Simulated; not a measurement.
# Bands of MoTe₂ along high-symmetry lines, by element

Three layers of MoTe₂; a = 3.518 Å in the plane. A PBE calculation with spin–orbit coupling by the program (a plane-wave cutoff of 420 eV and 12 × 12 × 1 k-points). The size of the dots shows how much of each state lies on each element, as shares of the weight projected on atoms.

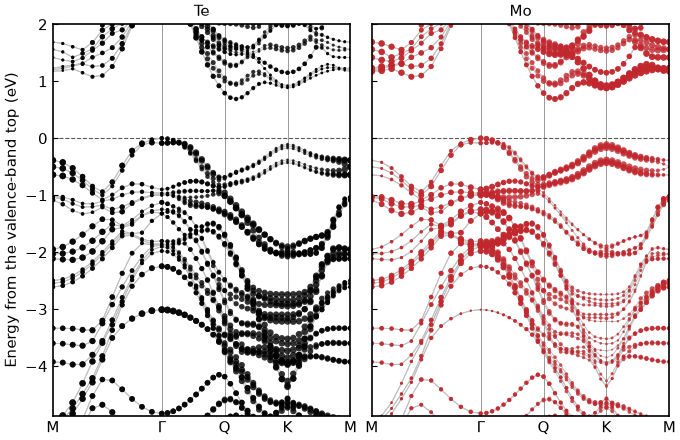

At the valence-band top, at Γ, 61 % of the weight lies on Mo and 39 % on Te. At the conduction-band bottom, between Q and K (about 18 % of the way from Q), 66 % of the weight lies on Mo and 34 % on Te. On the lines shown, the highest filled state is at Γ, the lowest empty one between Q and K (about 18 % of the way from Q). The gap between them is 0.69 eV and indirect; the smallest vertical gap is 0.99 eV, at K. Gaps from PBE tend to fall short of measured ones, often by a third or more.

Cost of the run (SCF and bands, PBE+D3(BJ), spin-orbit, Te2Mo, 9 atoms, k-mesh 12×12×1, cutoff 420 eV): 9.7 min of wall time on 4 threads of Arm Neoverse V2, shared host.
